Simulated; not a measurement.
## C: geometry relaxation (part 1 of 5)

C (15 atoms in the cell), computed with DFT PBE, scalar-relativistic, plane waves, PAW, spin-polarised.

The structure derives from an entry of the Crystallography Open Database. It belongs to a series of runs on one base structure; here: cluster of 15 atoms cut as a sphere about point 0.28 0.35 0.15, atoms shaken.

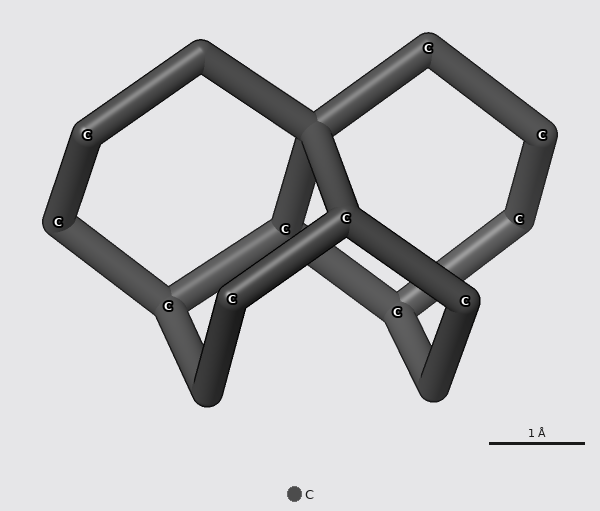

The structure as given in the input (stick view of the molecule without its box, seen at a tilt). An atom can appear more than once, as a periodic image. Bond lengths as drawn: C–C 1.48 to 1.65 Å.

Summary:

- outcome: converged
- electrons treated: 60
- free energy: −3740.1105 eV
- Fermi energy: −4.848 eV
- gap on the k-point mesh: 0.50 eV
- net moment of the cell: 0.00 μB
- integrated absolute moment: 4.48 μB
- final volume: 2188.65 Å³
- largest force (length of the vector) at the end: 0.027 eV/Å
- hardware: 4 threads of Arm Neoverse V1, 24 GiB of memory available, shared host
- wall time: 11 min (CPU time 41 min)
- peak memory: 1.6 GiB

Remarks:

The electronic state found may not be the lowest one. Notes on the run: the magnetisation did not meet its threshold; a screening estimate came out negative during mixing; some starting moments were not kept; the exchange-correlation potential is rough where the density is thin.

Input file:
```yaml
crystal:
  lattice:
    - [12.1, 0.0, 0.0]
    - [0.0, 13.3, 0.0]
    - [0.0, 0.0, 13.6]
  atoms:
    - { symbol: C, position: [0.4268149007, 0.397215229, 0.4653432385], spin: 0.4 }
    - { symbol: C, position: [0.4257479889, 0.6697732486, 0.4669127043], spin: 0.4 }
    - { symbol: C, position: [0.5004439192, 0.3318113689, 0.4064087362], spin: 0.4 }
    - { symbol: C, position: [0.4986257648, 0.6004415528, 0.4012816979], spin: 0.4 }
    - { symbol: C, position: [0.5019288176, 0.6016702827, 0.6659521919], spin: 0.4 }
    - { symbol: C, position: [0.4286346336, 0.5320642069, 0.3387755783], spin: 0.4 }
    - { symbol: C, position: [0.421088151, 0.5292139944, 0.598036216], spin: 0.4 }
    - { symbol: C, position: [0.4936019688, 0.4653313248, 0.5335167883], spin: 0.4 }
    - { symbol: C, position: [0.5745467346, 0.4004325217, 0.337679287], spin: 0.4 }
    - { symbol: C, position: [0.57333013, 0.6651858544, 0.596035952], spin: 0.4 }
    - { symbol: C, position: [0.3532814563, 0.5989177564, 0.5368029102], spin: 0.4 }
    - { symbol: C, position: [0.6492789844, 0.5988711243, 0.5327323755], spin: 0.4 }
    - { symbol: C, position: [0.5772601919, 0.5318859476, 0.4675123647], spin: 0.4 }
    - { symbol: C, position: [0.3494553277, 0.4677688501, 0.407040736], spin: 0.4 }
    - { symbol: C, position: [0.6436479244, 0.467975709, 0.4006615011], spin: 0.4 }
basis:
  ecutwfc: 420
kpoints:
  mp_grid: { grid: [1, 1, 1] }
hamiltonian:
  xc: pbe
scf:
  occupations: { method: gaussian, width: 0.05 }
  lower_state_search: "off"
output:
  forces: true
  eigenvalues: true
  populations: true
  write_density: true
  write_potential: true
  elf: true
  volumetric_format: npy
magnetization:
  spin_polarized: true
relax:
  adjacent_minimum: "off"
  f_tol: 0.03
  max_steps: 40
```

Launched with:
```bash
dft run input.yaml --threads 4 --pin off --max-ram 11264MiB --backend cpu --events-out ev --progress --plain --runs-dir out
```

What the program printed:
```
Engine: dft, aarch64-unknown-linux-gnu
Pseudopotentials: kind: paw
Pseudopotential: C, paw, valence charge 4, recommended cutoff 420 eV (normal), C.paw
Functional definition: PBE
  parameter kappa = 0.804
  parameter beta = 0.06672455060314922
  exchange = pbe_x(kappa = kappa, mu = beta*pi^2/3)
  correlation = pbe_c(beta = beta)
Crystal: 15 atoms, lattice volume = 2188.648 Å³
Basis set: ecut = 420 eV, 42793 PW (Γ), exchange–correlation on 162×180×192 points (8 copies of the dense FFT grid, shifted against one another)
Bands: 48, of which v1, the nominal top of the filled ones, is band 30 counted from 1 (29 counted from 0)
Symmetry: 1 space group operations
Space group: P1 (ITA 1), of the structure as read, at distance tolerance 1.3e-4 Å
Magnetic group: BNS 1.1 (UNI 1), of the structure as read, at distance tolerance 1.3e-4 Å
k-points: 1
Non-local potential: C, projectors of the file, l = 0: 2, l = 1: 2, l = 2: 1
PAW form: soft (Blöchl's): semilocal exchange-correlation on the pseudo side does not see the compensation charge
PAW one-centre angular grid: C, 110 points (default); XC on 64 Gauss nodes
Initial density: superposition of atomic densities (neutral atoms: chi_scale 0, normalization atom)
Starting moments: Σ|m| = 6 μB on 15 of 15 sites
Initial wavefunctions: pseudopotential atomic-orbital guess
Functional: x = pbe(κ = 0.804, μ = 0.2195149727645171), c = pbe(β = 0.06672455060314922)
SCF iter   1: F=—  HF=-3727.922162 eV  |F-HF|=—  |Δ(HF+E_count)|=         —  Δρ=1.46e-2 (↑1.14e-2 ↓1.46e-2)  dr2=1.05e1  dr2_m=5.47e-1  M=2.236 μB ∫|m|=2.249 μB  β_m=0.30  ethr=3.10e-3  ⟨swp⟩=11.5  Hψ=550  notcnv=0
preconditioner: auto → Resta (q_TF=auto, 1.498 Å⁻¹)  ε∞=1.4  [insulator: Δε(μ)=0.073 eV  Ē_g=9.291 eV  σ=0.050 eV  W_gap=0.69  n_scr=132 (ndim 8)  ℏωp=5.7 eV  f_vac=0.840  D(μ)=16.98/eV (n_scr^D=72)  ε∞_Penn≈1.4  vacuum switching on, ρ_ref=6.3e-3 e/Å³]
spin=Collinear: Resta preconditioning applied to the charge; magnetization (m = ρ↑ − ρ↓) channel mixes plain (no charge-response kernel on spin).
SCF iter   2: F=—  HF=-3726.351708 eV  |F-HF|=—  |Δ(HF+E_count)|=    1.57e0  Δρ=9.51e-3 (↑8.18e-3 ↓9.51e-3)  dr2=7.09e0  dr2_m=2.68e-1  M=2.692 μB ∫|m|=2.698 μB  β_m=0.30  ethr=3.10e-3  ⟨swp⟩=2.5  Hψ=183  notcnv=0  defer=14
preconditioner: auto → none  [metal: Δε(μ)=0.028 eV  Ē_g=9.244 eV  σ=0.050 eV  W_gap=0.31  n_scr=132 (ndim 8)  ℏωp=5.8 eV  f_vac=0.845  D(μ)=20.90/eV (n_scr^D=80)]
SCF iter   3: F=—  HF=-3727.122346 eV  |F-HF|=—  |Δ(HF+E_count)|=   7.71e-1  Δρ=1.05e-2 (↑1.05e-2 ↓9.37e-3)  dr2=2.36e1  dr2_m=3.13e-1  M=2.008 μB ∫|m|=2.045 μB  β_m=0.30  ethr=3.10e-3  ⟨swp⟩=3.0  Hψ=219  notcnv=0  defer=17
SCF iter   4: F=—  HF=-3726.529055 eV  |F-HF|=—  |Δ(HF+E_count)|=   5.93e-1  Δρ=7.76e-3 (↑7.76e-3 ↓7.04e-3)  dr2=1.30e1  dr2_m=1.57e-1  M=2.010 μB ∫|m|=2.040 μB  β_m=0.30  ethr=3.10e-3  ⟨swp⟩=3.0  Hψ=214  notcnv=0  defer=18
SCF iter   5: F=—  HF=-3725.507550 eV  |F-HF|=—  |Δ(HF+E_count)|=    1.02e0  Δρ=3.40e-3 (↑3.05e-3 ↓3.40e-3)  dr2=8.51e-1  dr2_m=7.42e-2  M=1.881 μB ∫|m|=1.907 μB  β_m=0.30  ethr=3.10e-3  ⟨swp⟩=2.5  Hψ=134  notcnv=0  defer=18
SCF iter   6: F=—  HF=-3725.484771 eV  |F-HF|=—  |Δ(HF+E_count)|=   2.28e-2  Δρ=2.68e-3 (↑2.68e-3 ↓1.82e-3)  dr2=4.39e-1  dr2_m=3.72e-2  M=1.802 μB ∫|m|=1.829 μB  β_m=0.30  ethr=1.42e-3  ⟨swp⟩=2.5  Hψ=123  notcnv=0  defer=16
SCF iter   7: F=—  HF=-3725.483847 eV  |F-HF|=—  |Δ(HF+E_count)|=   9.24e-4  Δρ=1.96e-3 (↑1.39e-3 ↓1.96e-3)  dr2=2.96e-1  dr2_m=2.33e-2  M=2.099 μB ∫|m|=2.126 μB  β_m=0.30  ethr=7.31e-4  ⟨swp⟩=2.0  Hψ=108  notcnv=0  defer=16
SCF iter   8: F=—  HF=-3725.484888 eV  |F-HF|=—  |Δ(HF+E_count)|=   1.04e-3  Δρ=1.36e-3 (↑1.36e-3 ↓1.25e-3)  dr2=1.75e-1  dr2_m=1.79e-2  M=1.692 μB ∫|m|=1.753 μB  β_m=0.30  ethr=4.93e-4  ⟨swp⟩=2.0  Hψ=119  notcnv=0  defer=16
SCF iter   9: F=—  HF=-3725.488008 eV  |F-HF|=—  |Δ(HF+E_count)|=   3.12e-3  Δρ=1.19e-3 (↑1.19e-3 ↓1.03e-3)  dr2=1.38e-1  dr2_m=1.29e-2  M=2.003 μB ∫|m|=2.050 μB  β_m=0.30  ethr=2.92e-4  ⟨swp⟩=1.5  Hψ=113  notcnv=0  defer=17
SCF iter  10: F=—  HF=-3725.484381 eV  |F-HF|=—  |Δ(HF+E_count)|=   3.63e-3  Δρ=7.32e-4 (↑5.54e-4 ↓7.32e-4)  dr2=6.11e-3  dr2_m=6.87e-3  M=1.908 μB ∫|m|=1.979 μB  β_m=0.30  ethr=2.30e-4  ⟨swp⟩=1.5  Hψ=79  notcnv=0  defer=18
Mixer restart at iter 10: flushing history
spin-set hold released at iteration 10 (site moments contracting): the magnetisation degrees of freedom join the quasi-Newton model from the next iteration; the mixer history was flushed
SCF iter  11: F=—  HF=-3725.489801 eV  |F-HF|=—  |Δ(HF+E_count)|=   5.42e-3  Δρ=8.02e-4 (↑8.02e-4 ↓6.37e-4)  dr2=2.51e-2  dr2_m=7.15e-3  M=1.881 μB ∫|m|=1.974 μB  β_m=0.30  ethr=1.02e-5  ⟨swp⟩=2.0  Hψ=130  notcnv=0  defer=18
SCF iter  12: F=—  HF=-3725.494076 eV  |F-HF|=—  |Δ(HF+E_count)|=   4.28e-3  Δρ=7.90e-4 (↑7.90e-4 ↓6.90e-4)  dr2=5.23e-2  dr2_m=5.83e-3  M=1.874 μB ∫|m|=1.978 μB  β_m=0.04  ethr=1.02e-5  ⟨swp⟩=2.0  Hψ=128  notcnv=0  defer=18
SCF iter  13: F=—  HF=-3725.491979 eV  |F-HF|=—  |Δ(HF+E_count)|=   2.10e-3  Δρ=6.26e-4 (↑4.15e-4 ↓6.26e-4)  dr2=3.25e-3  dr2_m=4.93e-3  M=1.902 μB ∫|m|=2.009 μB  β_m=0.06  ethr=1.02e-5  ⟨swp⟩=2.0  Hψ=115  notcnv=0  defer=18
SCF iter  14: F=—  HF=-3725.496849 eV  |F-HF|=—  |Δ(HF+E_count)|=   4.87e-3  Δρ=4.72e-4 (↑3.98e-4 ↓4.72e-4)  dr2=9.24e-4  dr2_m=3.54e-3  M=1.902 μB ∫|m|=2.036 μB  β_m=0.15  ethr=5.41e-6  ⟨swp⟩=2.5  Hψ=131  notcnv=0  defer=18
SCF iter  15: F=—  HF=-3725.502633 eV  |F-HF|=—  |Δ(HF+E_count)|=   5.78e-3  Δρ=3.79e-4 (↑3.79e-4 ↓3.71e-4)  dr2=9.80e-4  dr2_m=2.61e-3  M=1.934 μB ∫|m|=2.103 μB  β_m=0.33  ethr=1.54e-6  ⟨swp⟩=2.5  Hψ=141  notcnv=0  defer=18
SCF iter  16: F=—  HF=-3725.505269 eV  |F-HF|=—  |Δ(HF+E_count)|=   2.64e-3  Δρ=3.72e-4 (↑3.56e-4 ↓3.72e-4)  dr2=2.20e-3  dr2_m=2.37e-3  M=1.966 μB ∫|m|=2.153 μB  β_m=0.53  ethr=1.54e-6  ⟨swp⟩=2.0  Hψ=135  notcnv=0  defer=18
SCF iter  17: F=—  HF=-3725.511706 eV  |F-HF|=—  |Δ(HF+E_count)|=   6.44e-3  Δρ=4.10e-4 (↑4.00e-4 ↓4.10e-4)  dr2=1.25e-2  dr2_m=1.91e-3  M=2.001 μB ∫|m|=2.240 μB  β_m=0.21  ethr=1.54e-6  ⟨swp⟩=3.5  Hψ=183  notcnv=0  defer=18  recentre
SCF iter  18: F=—  HF=-3725.510701 eV  |F-HF|=—  |Δ(HF+E_count)|=   1.00e-3  Δρ=4.12e-4 (↑4.12e-4 ↓3.25e-4)  dr2=4.54e-3  dr2_m=2.18e-3  M=2.001 μB ∫|m|=2.238 μB  β_m=0.23  ethr=1.54e-6  ⟨swp⟩=2.0  Hψ=153  notcnv=0  defer=18
SCF iter  19: F=—  HF=-3725.516438 eV  |F-HF|=—  |Δ(HF+E_count)|=   5.74e-3  Δρ=3.81e-4 (↑3.81e-4 ↓3.53e-4)  dr2=3.43e-3  dr2_m=2.35e-3  M=2.001 μB ∫|m|=2.352 μB  β_m=0.33  ethr=1.54e-6  ⟨swp⟩=3.0  Hψ=168  notcnv=0  defer=18
SCF iter  20: F=—  HF=-3725.519036 eV  |F-HF|=—  |Δ(HF+E_count)|=   2.60e-3  Δρ=4.63e-4 (↑4.63e-4 ↓4.07e-4)  dr2=1.43e-3  dr2_m=3.50e-3  M=2.001 μB ∫|m|=2.424 μB  β_m=0.66  ethr=1.54e-6  ⟨swp⟩=2.0  Hψ=156  notcnv=0  defer=18
SCF iter  21: F=—  HF=-3725.523249 eV  |F-HF|=—  |Δ(HF+E_count)|=   4.21e-3  Δρ=4.97e-4 (↑4.97e-4 ↓4.50e-4)  dr2=9.05e-3  dr2_m=3.52e-3  M=1.999 μB ∫|m|=2.421 μB  β_m=0.83  ethr=1.54e-6  ⟨swp⟩=2.0  Hψ=139  notcnv=0  defer=18  recentre
SCF iter  22: F=—  HF=-3725.530042 eV  |F-HF|=—  |Δ(HF+E_count)|=   6.79e-3  Δρ=6.37e-4 (↑6.07e-4 ↓6.37e-4)  dr2=5.29e-2  dr2_m=4.33e-3  M=1.999 μB ∫|m|=2.466 μB  β_m=0.36  ethr=1.54e-6  ⟨swp⟩=3.0  Hψ=164  notcnv=0  defer=18
SCF iter  23: F=—  HF=-3725.536354 eV  |F-HF|=—  |Δ(HF+E_count)|=   6.31e-3  Δρ=6.94e-4 (↑6.94e-4 ↓5.00e-4)  dr2=2.30e-2  dr2_m=5.71e-3  M=1.997 μB ∫|m|=2.618 μB  β_m=0.52  ethr=1.54e-6  ⟨swp⟩=4.0  Hψ=206  notcnv=0  defer=18
SCF iter  24: F=—  HF=-3725.540324 eV  |F-HF|=—  |Δ(HF+E_count)|=   3.97e-3  Δρ=6.96e-4 (↑4.53e-4 ↓6.96e-4)  dr2=1.65e-2  dr2_m=5.49e-3  M=1.998 μB ∫|m|=2.677 μB  β_m=0.71  ethr=1.54e-6  ⟨swp⟩=2.0  Hψ=149  notcnv=0  defer=18
SCF iter  25: F=—  HF=-3725.539706 eV  |F-HF|=—  |Δ(HF+E_count)|=   6.18e-4  Δρ=7.24e-4 (↑7.24e-4 ↓4.14e-4)  dr2=1.95e-2  dr2_m=5.44e-3  M=1.998 μB ∫|m|=2.648 μB  β_m=0.86  ethr=1.54e-6  ⟨swp⟩=3.0  Hψ=167  notcnv=0  defer=18
SCF iter  26: F=—  HF=-3725.550525 eV  |F-HF|=—  |Δ(HF+E_count)|=   1.08e-2  Δρ=7.48e-4 (↑7.48e-4 ↓5.18e-4)  dr2=1.77e-2  dr2_m=6.43e-3  M=1.997 μB ∫|m|=2.786 μB  β_m=0.93  ethr=1.54e-6  ⟨swp⟩=4.0  Hψ=192  notcnv=0  defer=18
SCF iter  27: F=—  HF=-3725.554233 eV  |F-HF|=—  |Δ(HF+E_count)|=   3.71e-3  Δρ=6.53e-4 (↑6.53e-4 ↓5.42e-4)  dr2=8.33e-3  dr2_m=6.34e-3  M=1.998 μB ∫|m|=2.848 μB  β_m=0.96  ethr=1.54e-6  ⟨swp⟩=2.0  Hψ=138  notcnv=0  defer=18
SCF iter  28: F=—  HF=-3725.549574 eV  |F-HF|=—  |Δ(HF+E_count)|=   4.66e-3  Δρ=6.21e-4 (↑6.21e-4 ↓5.39e-4)  dr2=3.35e-3  dr2_m=6.33e-3  M=1.997 μB ∫|m|=2.796 μB  β_m=0.98  ethr=1.54e-6  ⟨swp⟩=2.5  Hψ=160  notcnv=0  defer=16
SCF iter  29: F=—  HF=-3725.552758 eV  |F-HF|=—  |Δ(HF+E_count)|=   3.18e-3  Δρ=6.18e-4 (↑6.18e-4 ↓5.14e-4)  dr2=3.72e-3  dr2_m=6.04e-3  M=1.997 μB ∫|m|=2.833 μB  β_m=0.14  ethr=1.54e-6  ⟨swp⟩=2.0  Hψ=140  notcnv=0  defer=16
SCF iter  30: F=—  HF=-3725.556112 eV  |F-HF|=—  |Δ(HF+E_count)|=   3.35e-3  Δρ=5.57e-4 (↑5.52e-4 ↓5.57e-4)  dr2=5.29e-4  dr2_m=6.02e-3  M=1.997 μB ∫|m|=2.880 μB  β_m=0.72  ethr=1.54e-6  ⟨swp⟩=2.0  Hψ=134  notcnv=0  defer=16
SCF iter  31: F=—  HF=-3725.565679 eV  |F-HF|=—  |Δ(HF+E_count)|=   9.57e-3  Δρ=5.59e-4 (↑5.59e-4 ↓5.39e-4)  dr2=3.44e-3  dr2_m=5.54e-3  M=1.997 μB ∫|m|=2.989 μB  β_m=0.39  ethr=8.82e-7  ⟨swp⟩=4.0  Hψ=195  notcnv=0  defer=16
SCF iter  32: F=—  HF=-3725.572472 eV  |F-HF|=—  |Δ(HF+E_count)|=   6.79e-3  Δρ=5.73e-4 (↑5.73e-4 ↓4.97e-4)  dr2=1.90e-2  dr2_m=4.53e-3  M=1.993 μB ∫|m|=3.061 μB  β_m=0.17  ethr=8.82e-7  ⟨swp⟩=3.5  Hψ=189  notcnv=0  defer=16  recentre
SCF iter  33: F=—  HF=-3725.573568 eV  |F-HF|=—  |Δ(HF+E_count)|=   1.10e-3  Δρ=4.91e-4 (↑4.91e-4 ↓4.79e-4)  dr2=2.86e-3  dr2_m=4.36e-3  M=1.995 μB ∫|m|=3.089 μB  β_m=0.13  ethr=8.82e-7  ⟨swp⟩=3.0  Hψ=165  notcnv=0  defer=14
SCF iter  34: F=—  HF=-3725.583610 eV  |F-HF|=—  |Δ(HF+E_count)|=   1.00e-2  Δρ=3.97e-4 (↑3.16e-4 ↓3.97e-4)  dr2=1.20e-3  dr2_m=2.29e-3  M=1.996 μB ∫|m|=3.246 μB  β_m=0.53  ethr=8.82e-7  ⟨swp⟩=3.0  Hψ=201  notcnv=0  defer=14
SCF iter  35: F=—  HF=-3725.590534 eV  |F-HF|=—  |Δ(HF+E_count)|=   6.92e-3  Δρ=3.96e-4 (↑3.96e-4 ↓1.83e-4)  dr2=7.81e-3  dr2_m=1.18e-3  M=1.998 μB ∫|m|=3.417 μB  β_m=0.53  ethr=8.82e-7  ⟨swp⟩=3.0  Hψ=209  notcnv=0  defer=14  recentre
SCF iter  36: F=—  HF=-3725.590659 eV  |F-HF|=—  |Δ(HF+E_count)|=   1.25e-4  Δρ=2.99e-4 (↑2.13e-4 ↓2.99e-4)  dr2=4.13e-3  dr2_m=9.08e-4  M=1.996 μB ∫|m|=3.383 μB  β_m=0.49  ethr=8.82e-7  ⟨swp⟩=3.5  Hψ=183  notcnv=0  defer=14
SCF iter  37: F=—  HF=-3725.592765 eV  |F-HF|=—  |Δ(HF+E_count)|=   2.11e-3  Δρ=3.76e-4 (↑3.76e-4 ↓2.11e-4)  dr2=1.11e-2  dr2_m=8.88e-4  M=1.997 μB ∫|m|=3.415 μB  β_m=0.35  ethr=8.82e-7  ⟨swp⟩=3.5  Hψ=191  notcnv=0  defer=14  recentre
SCF iter  38: F=—  HF=-3725.591256 eV  |F-HF|=—  |Δ(HF+E_count)|=   1.51e-3  Δρ=2.66e-4 (↑2.66e-4 ↓1.60e-4)  dr2=1.54e-3  dr2_m=7.36e-4  M=1.995 μB ∫|m|=3.364 μB  β_m=0.18  ethr=8.82e-7  ⟨swp⟩=2.0  Hψ=143  notcnv=0  defer=14
SCF iter  39: F=—  HF=-3725.592420 eV  |F-HF|=—  |Δ(HF+E_count)|=   1.16e-3  Δρ=1.66e-4 (↑1.66e-4 ↓1.39e-4)  dr2=2.95e-4  dr2_m=4.26e-4  M=1.996 μB ∫|m|=3.428 μB  β_m=0.36  ethr=8.82e-7  ⟨swp⟩=2.0  Hψ=150  notcnv=0  defer=14
SCF iter  40: F=—  HF=-3725.594003 eV  |F-HF|=—  |Δ(HF+E_count)|=   1.58e-3  Δρ=1.22e-4 (↑1.22e-4 ↓1.14e-4)  dr2=6.54e-4  dr2_m=2.04e-4  M=1.996 μB ∫|m|=3.506 μB  β_m=0.40  ethr=4.91e-7  ⟨swp⟩=3.0  Hψ=173  notcnv=0  defer=14
SCF iter  41: F=—  HF=-3725.594499 eV  |F-HF|=—  |Δ(HF+E_count)|=   4.96e-4  Δρ=1.62e-4 (↑1.62e-4 ↓8.60e-5)  dr2=2.87e-3  dr2_m=1.45e-4  M=1.994 μB ∫|m|=3.490 μB  β_m=0.30  ethr=4.91e-7  ⟨swp⟩=2.0  Hψ=142  notcnv=0  defer=14  recentre
SCF iter  42: F=—  HF=-3725.594351 eV  |F-HF|=—  |Δ(HF+E_count)|=   1.48e-4  Δρ=1.20e-4 (↑1.20e-4 ↓7.59e-5)  dr2=9.04e-4  dr2_m=1.29e-4  M=1.995 μB ∫|m|=3.505 μB  β_m=0.24  ethr=4.91e-7  ⟨swp⟩=2.0  Hψ=130  notcnv=0  defer=14
SCF iter  43: F=—  HF=-3725.594576 eV  |F-HF|=—  |Δ(HF+E_count)|=   2.25e-4  Δρ=5.49e-5 (↑5.04e-5 ↓5.49e-5)  dr2=8.44e-5  dr2_m=4.73e-5  M=1.995 μB ∫|m|=3.514 μB  β_m=0.25  ethr=4.91e-7  ⟨swp⟩=2.0  Hψ=137  notcnv=0  defer=14
SCF iter  44: F=—  HF=-3725.594666 eV  |F-HF|=—  |Δ(HF+E_count)|=   9.04e-5  Δρ=4.85e-5 (↑4.85e-5 ↓4.16e-5)  dr2=2.47e-5  dr2_m=3.69e-5  M=1.994 μB ∫|m|=3.523 μB  β_m=0.34  ethr=1.41e-7  ⟨swp⟩=2.0  Hψ=143  notcnv=0  defer=14
SCF iter  45: F=—  HF=-3725.594702 eV  |F-HF|=—  |Δ(HF+E_count)|=   3.53e-5  Δρ=3.97e-5 (↑3.97e-5 ↓3.50e-5)  dr2=2.39e-5  dr2_m=2.54e-5  M=1.994 μB ∫|m|=3.524 μB  β_m=0.51  ethr=3.75e-8  ⟨swp⟩=33.0  Hψ=1041  notcnv=0
```
